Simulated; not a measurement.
## ZnS (Wurtzite-2H, P6_3mc): pressure against volume, fitted and tested on a withheld row

The database entry behind the starting cell differs from later determinations by our own check (about 0.4 % short), so it need not match the best structure at ambient conditions.

System: ZnS (Wurtzite-2H, P6_3mc), 2 S and 2 Zn in the cell. From the study “Phonons of ZnS (Wurtzite-2H, P6_3mc) against volume”.

Method: DFT LDA, scalar-relativistic, plane waves, PAW; PAW set soft_1. Settings shared by all rows: cutoff 420 eV. The PAW files were made for PBE; the program adapts parts of them to the functional of the run, but their partial waves stay those of PBE, an approximation that was not tested in this session. Only the zone centre was solved, so an instability at another wavevector cannot show here.

Each row is one cell with its response, relaxed at fixed volume as far as symmetry leaves anything free; energies are extrapolated to zero smearing, and E0 is that at rest; the axis is the Cartesian z axis of the cell; shape and atoms are relaxed in each cell where symmetry leaves them free.

Computed values, one withheld:

```tsv
volume (Å³/atom)	pressure (GPa)
16.726	11.42
17.098	8.61
17.47	6.09
17.841	?
18.213	1.81
18.399	0.88
18.585	0.00
18.956	-1.63
19.328	-3.09
19.7	-4.40
```

What pressure should the row at volume = 17.841 Å³/atom hold? Fit a suitable law to the other rows.

**Law.** The bulk modulus is B = −dP/d ln V, and it changes with volume, so the pressure is fitted as a parabola in u = ln(V/18.399). In symbols, P = c0 + c1 u + c2 u², with pressure in GPa.

**Fit.** Least squares on 9 rows gives c0 = 0.87315, c1 = -90.774 and c2 = 204.793.

```tsv
volume (Å³/atom)	u	computed	fit	computed − fit
16.726	-0.095332	11.42	11.388	0.032
17.098	-0.073335	8.61	8.631	-0.021
17.47	-0.051811	6.09	6.126	-0.036
18.213	-0.010161	1.81	1.817	-0.007
18.399	0	0.88	0.873	0.007
18.585	0.010058	0.00	-0.019	0.019
18.956	0.029824	-1.63	-1.652	0.022
19.328	0.049259	-3.09	-3.101	0.011
19.7	0.068322	-4.40	-4.373	-0.027
```

At V = 18.399, where u = 0, the slope gives B = −dP/d ln V = 90.8 GPa. The fit crosses zero pressure at u = 0.00984, V = 18.58 Å³/atom.

**Prediction.** At volume = 17.841 Å³/atom, u = -0.030797, so the law predicts 3.863 GPa. The computed value is 3.84 GPa, 0.023 below the prediction (0.6 % of it). The row lies between fitted rows, so this is an interpolation. The miss is about equal to the rms residual of the fit, 0.023.

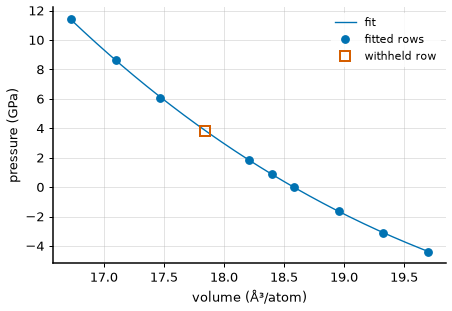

The rows, the fitted law and the withheld row.

Measured cost of this study's runs, whether or not they are used above (LDA, ZnS, 4 atoms, cutoff 420 eV), all on 8 threads of Arm Neoverse V1, shared host:

| run | k-mesh | runs | wall time |
| --- | --- | --- | --- |
| cell relaxation | 9×9×6 | 1 | 9.7 s |
| cell relaxation | 12×12×8 | 10 | 7 to 16 s each |
| DFPT phonons and Raman tensors | 12×12×8 | 1 | 5.7 min |
| DFPT phonons | 12×12×8 | 9 | 92 s to 2 min each |

[Logs are printed without paths, hosts, clocks, repeated set-up lines and the standing remarks that a program may print on its own settings, such as how far it seeks lower states.]

[Hosts, paths, dates, database ids (printed as entryN), source tags and the programs' standing remarks are cut or masked in the printed files.]
